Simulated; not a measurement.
## Band-structure calculation, with input and output: Ir$_{3}$Ru$_{2}$ (part 1 of 2)

The run: band-structure calculation of Ir$_{3}$Ru$_{2}$ (P-6m2, 10 atoms in the cell). Method and program: DFT PBE, scalar-relativistic, plane waves, PAW, no spin polarisation.

The structure was made by a generator, so it may or may not be a known phase. Figures and captions count atoms from 1; the log counts them from 0 in places.

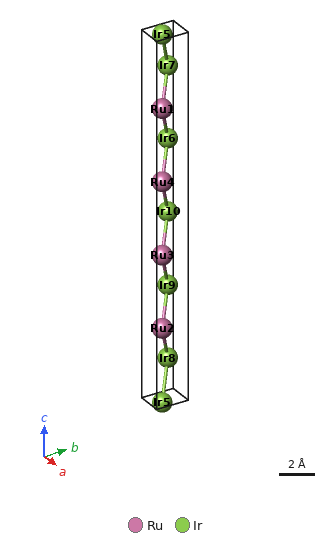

*The structure as given in the input (ball-and-stick view of the cell of the calculation, seen slightly off an axis; atoms are numbered from 1 in the order of the input). An atom can appear more than once, as a periodic image.*

Input file:
```yaml
crystal:
  lattice:
    - [2.7398347568, 0.0, 0.0]
    - [-1.3699173784, 2.3727665016, 0.0]
    - [0.0, 0.0, 21.8756197667]
  atoms:
    - { symbol: Ru, position: [0.6666666667, 0.3333333333, 0.7986774537] }
    - { symbol: Ru, position: [0.6666666667, 0.3333333333, 0.2013225463] }
    - { symbol: Ru, position: [0.6666666667, 0.3333333333, 0.4002079435] }
    - { symbol: Ru, position: [0.6666666667, 0.3333333333, 0.5997920565] }
    - { symbol: Ir, position: [0.6666666667, 0.3333333333, 0.0] }
    - { symbol: Ir, position: [0.3333333333, 0.6666666667, 0.6991905017] }
    - { symbol: Ir, position: [0.3333333333, 0.6666666667, 0.8971625444] }
    - { symbol: Ir, position: [0.3333333333, 0.6666666667, 0.1028374556] }
    - { symbol: Ir, position: [0.3333333333, 0.6666666667, 0.3008094983] }
    - { symbol: Ir, position: [0.3333333333, 0.6666666667, 0.5] }
basis:
  ecutwfc: 420
kpoints:
  mp_grid: { grid: [18, 18, 2] }
  band_path:
    path:
      - [[0.0, 0.0, 0.0], [0.5, 0.0, 0.0], [0.33333333, 0.33333333, 0.0], [0.0, 0.0, 0.0], [0.0, 0.0, 0.5], [0.5, 0.0, 0.5], [0.33333333, 0.33333333, 0.5], [0.0, 0.0, 0.5]]
      - [[0.5, 0.0, 0.5], [0.5, 0.0, 0.0]]
      - [[0.33333333, 0.33333333, 0.5], [0.33333333, 0.33333333, 0.0]]
    npoints: 14
hamiltonian:
  xc: pbe
scf:
  occupations: { method: gaussian, width: 0.1 }
  n_extra_bands: 25
output:
  forces: true
  stress: true
  eigenvalues: true
  populations: true
  dos: { projected: true, de: 0.02, nscf_kmesh: { grid: [22, 22, 3] } }
  bader: true
  write_density: true
  write_potential: true
  elf: true
  volumetric_format: npy
```

Hardware: 4 threads of Intel Xeon @ 2.50GHz (Skylake/Cascade Lake), 189 GiB of memory available, shared host.

Launch command:
```bash
dft run input.yaml --threads 4 --pin off --max-ram 8192MiB --backend cpu --events-out ev --progress --plain --runs-dir out
```

What the program printed:
```
scf.n_extra_bands = 25 over 83 filled bands (N_el = 166.0): the run solves 108 bands
Engine: dft, x86_64-unknown-linux-gnu
Pseudopotentials: kind: paw
Pseudopotential: Ru, paw, valence charge 16, recommended cutoff 420 eV (normal), Ru.paw
Pseudopotential: Ir, paw, valence charge 17, recommended cutoff 420 eV (normal), Ir.paw
Functional definition: PBE
  parameter kappa = 0.804
  parameter beta = 0.06672455060314922
  exchange = pbe_x(kappa = kappa, mu = beta*pi^2/3)
  correlation = pbe_c(beta = beta)
Crystal: 10 atoms, lattice volume = 142.213 Å³
Basis set: ecut = 420 eV, 2791 PW (Γ), exchange–correlation on 40×40×300 points (8 copies of the dense FFT grid, shifted against one another)
Bands: 108, of which v1, the nominal top of the filled ones, is band 83 counted from 1 (82 counted from 0)
Symmetry: 12 space group operations
Space group: P-6m2 (ITA 187), of the structure as read, at distance tolerance 5.2e-5 Å
k-points: 74 of 648 (time reversal used)
Non-local potential: Ru, projectors of the file, l = 0: 3, l = 1: 2, l = 2: 2, l = 3: 1
Non-local potential: Ir, projectors of the file, l = 0: 3, l = 1: 2, l = 2: 2, l = 3: 1
PAW form: soft (Blöchl's): semilocal exchange-correlation on the pseudo side does not see the compensation charge
PAW one-centre angular grid: Ru, 590 points (default); XC on 64 Gauss nodes
PAW one-centre angular grid: Ir, 590 points (default); XC on 64 Gauss nodes
Initial density: superposition of atomic densities (neutral atoms: chi_scale 0, normalization atom), corrected by the library's trained network
Initial wavefunctions: pseudopotential atomic-orbital guess
Functional: x = pbe(κ = 0.804, μ = 0.2195149727645171), c = pbe(β = 0.06672455060314922)
SCF iter   1: F=—  HF=-95126.748277 eV  |F-HF|=—  |Δ(HF+E_count)|=         —  Δρ=8.67e-3  dr2=5.24e-1  ethr=1.77e-3  ⟨swp⟩=5.2  Hψ=25946  notcnv=0  defer=337
preconditioner: auto → Kerker (q_TF=auto, 2.800 Å⁻¹)  [metal: Δε(μ)=0.005 eV  Ē_g=8.620 eV  σ=0.100 eV  W_gap=0.03  n_scr=60 (ndim 8)  ℏωp=28.9 eV  f_vac=0.000  D(μ)=11.37/eV (n_scr^D=140)]
SCF iter   2: F=—  HF=-95126.763531 eV  |F-HF|=—  |Δ(HF+E_count)|=   1.53e-2  Δρ=5.00e-3  dr2=1.93e-1  ethr=3.16e-4  ⟨swp⟩=1.0  Hψ=9250  notcnv=0  defer=401
SCF iter   3: F=—  HF=-95126.768963 eV  |F-HF|=—  |Δ(HF+E_count)|=   5.43e-3  Δρ=4.99e-4  dr2=4.09e-3  ethr=1.16e-4  ⟨swp⟩=1.0  Hψ=6947  notcnv=0  defer=401
SCF iter   4: F=—  HF=-95126.768924 eV  |F-HF|=—  |Δ(HF+E_count)|=   3.92e-5  Δρ=1.65e-4  dr2=1.13e-3  ethr=2.46e-6  ⟨swp⟩=1.0  Hψ=6947  notcnv=0  defer=401
SCF iter   5: F=—  HF=-95126.768914 eV  |F-HF|=—  |Δ(HF+E_count)|=   9.66e-6  Δρ=8.94e-5  dr2=2.86e-5  ethr=6.79e-7  ⟨swp⟩=1.0  Hψ=6947  notcnv=0  defer=401
SCF iter   6: F=—  HF=-95126.768952 eV  |F-HF|=—  |Δ(HF+E_count)|=   3.79e-5  Δρ=2.02e-5  dr2=9.16e-6  ethr=1.72e-8  ⟨swp⟩=2.1  Hψ=8804  notcnv=0  defer=401
SCF iter   7: F=—  HF=-95126.768952 eV  |F-HF|=—  |Δ(HF+E_count)|=   6.24e-8  Δρ=4.58e-6  dr2=1.88e-7  ethr=5.52e-9  ⟨swp⟩=1.0  Hψ=6987  notcnv=0  defer=401
SCF iter   8: F=-95126.768952 eV  HF=-95126.768952 eV  |F-HF|=7.29e-9  |Δ(HF+E_count)|=   7.04e-9  Δρ=1.14e-6  dr2=8.35e-9  ethr=6.02e-11  ⟨swp⟩=12.6  Hψ=49372  notcnv=0
SCF 1 converged in 8 iterations: F = -95126.768952 eV  dr2 = 8.35e-9
  greatest PAW one-centre occupation: 1.000 electrons in one spin orbital (limit 2), on the Ir atom at site 8 (counted from 0), in its partial waves of l = 0
```

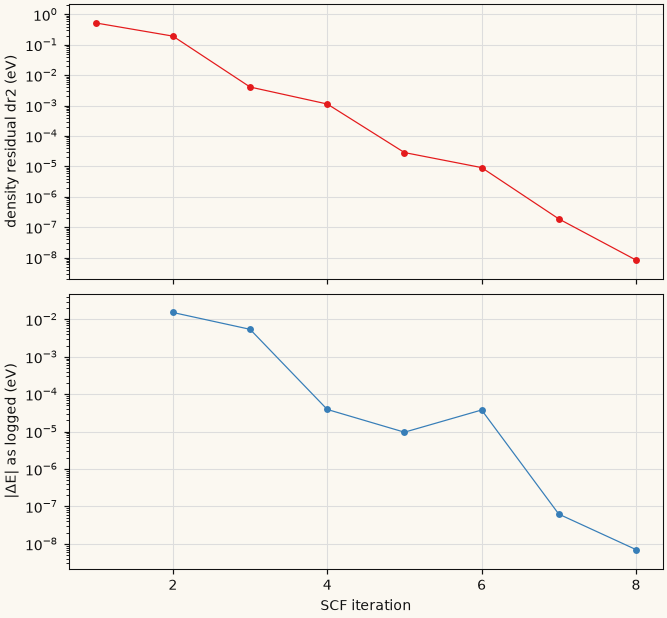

*Convergence of the self-consistent field: density residual dr2 and size of the energy change against the SCF iteration.*

The residual falls at every step.

```
NSCF: frozen V_eff on 129 k-points
NSCF: frozen V_eff on 104 k-points
SCF converged after 8 iterations
Free energy (F): -95126.768952 eV
Harris-Foulkes:  -95126.768952 eV  (|F-HF|=7.29e-9)
Internal energy: -95126.713096 eV  (E = F + TS)
E sigma→0 (E₀):  -95126.741024 eV
Entropy (-TS):   -0.055855 eV (-5.586 meV/atom)
Fermi energy:    24.413470 eV
--- Per-component energies (eV) ---
  E_band       = -804.858236
  E_kinetic    = 5787.634376
  E_local      = -11661.253841  (includes V_loc(G=0)·N_el)
  E_nonlocal   = 1807.689358
  E_hartree    = 4146.652762
  E_xc         = -2368.575295
  E_vxc        = -2755.625819  (∫ρ·V_xc dr)
  E_paw        = -69182.557892  (= ΣΔE_a)
  E_vpaw       = -2276.608413  (= ΣTr[D̂ρ^β])
  E_aug_tail   = -0.000297  (compensation charges beyond the density's cutoff)
  E_ewald      = -23656.302268
  E_smearing   = -0.055855  (= −TS)
  E_closure    = 0.000000  (closes the sum)
  Σ components = -95126.768952   (vs F -95126.768952, Δ=0.00e0)
--- Forces (eV/Å), atoms counted from 1 ---
  atom   1  Ru     0.00000000    -0.00000000    -0.00244260
  atom   2  Ru     0.00000000    -0.00000000     0.00244260
  atom   3  Ru     0.00000000    -0.00000000     0.00049858
  atom   4  Ru     0.00000000    -0.00000000    -0.00049858
  atom   5  Ir     0.00000000    -0.00000000    -0.00000000
  atom   6  Ir    -0.00000000     0.00000000    -0.00042395
  atom   7  Ir     0.00000000     0.00000000     0.00045047
  atom   8  Ir     0.00000000     0.00000000    -0.00045047
  atom   9  Ir     0.00000000     0.00000000     0.00042395
  atom  10  Ir     0.00000000     0.00000000     0.00000000
  max |Σ_I F_I| component: 1.11e-16 eV/Å
--- Stress (GPa, compression-positive) ---
        0.025045       0.000000      -0.000000
       -0.000000       0.025045       0.000000
       -0.000000       0.000000       0.018056
  P = ⅓ Tr σ = 0.0227 GPa (0.227 kbar)
--- Band table (eV; the first three rows and the last of 74) ---
  k-point 0: bands = ["-68.4984", "-68.4984", "-68.4874", "-68.4849", "-68.4709", "-68.3353", "-48.8514", "-48.8514", "-48.8014", "-48.8011", "-25.5765", "-25.4137", "-25.4116", "-25.3977", "-25.3682", "-25.0814", "-25.0814", "-25.0814", "-25.0814", "-25.0769", "-25.0769", "-25.0688", "-25.0688", "-25.0631", "-25.0586", "-25.0586", "-24.9256", "-24.9256", "-18.9134", "-18.9128", "-18.8535", "-18.8315", "-18.4425", "-18.4425", "-18.4425", "-18.4425", "-18.4011", "-18.4011", "-18.4006", "-18.4006", "13.9963", "14.7040", "14.8453", "15.5764", "15.5807", "16.4244", "17.5249", "17.6136", "17.7944", "17.9783", "20.2820", "20.5105", "20.5893", "20.5893", "20.6145", "20.6145", "20.6958", "20.6958", "20.7430", "20.7430", "20.7907", "20.8628", "20.8628", "21.0095", "21.0095", "21.1210", "21.2429", "21.3501", "21.3591", "21.3928", "21.3928", "21.6017", "21.6017", "21.7435", "21.7435", "22.0147", "22.0147", "22.3229", "22.3229", "22.8745", "22.8745", "22.9074", "22.9074", "22.9789", "23.1633", "23.8261", "23.8261", "23.8296", "23.8296", "24.4544", "24.5345", "24.5345", "24.7127", "24.7127", "24.9186", "24.9186", "25.0098", "25.0098", "25.0366", "25.0366", "32.4738", "34.3571", "34.8060", "37.5793", "37.6570", "37.8254", "37.8484", "37.8940"]
  k-point 1: bands = ["-68.4984", "-68.4984", "-68.4874", "-68.4849", "-68.4709", "-68.3353", "-48.8514", "-48.8514", "-48.8014", "-48.8011", "-25.5765", "-25.4150", "-25.4097", "-25.3983", "-25.3682", "-25.0814", "-25.0814", "-25.0814", "-25.0814", "-25.0768", "-25.0768", "-25.0688", "-25.0688", "-25.0631", "-25.0586", "-25.0586", "-24.9256", "-24.9256", "-18.9134", "-18.9128", "-18.8535", "-18.8315", "-18.4425", "-18.4425", "-18.4425", "-18.4425", "-18.4011", "-18.4011", "-18.4006", "-18.4006", "14.0008", "14.6064", "15.0999", "15.2258", "15.7810", "16.4149", "17.5231", "17.6174", "17.7908", "17.9809", "20.3246", "20.3746", "20.5958", "20.5958", "20.6110", "20.6110", "20.6741", "20.6741", "20.7743", "20.7743", "20.8522", "20.8522", "20.8675", "21.0036", "21.0036", "21.0301", "21.2119", "21.2891", "21.4300", "21.4300", "21.5283", "21.5283", "21.8178", "21.8178", "21.9553", "21.9553", "22.0147", "22.0670", "22.4999", "22.4999", "22.5194", "22.5194", "23.3485", "23.3485", "23.3578", "23.3578", "23.9016", "24.1634", "24.1874", "24.1874", "24.3436", "24.3436", "24.7938", "24.7938", "24.9119", "24.9119", "24.9957", "24.9957", "25.0400", "25.0400", "32.7436", "33.4805", "36.2269", "36.4630", "37.6166", "37.6326", "37.8808", "38.0546"]
```
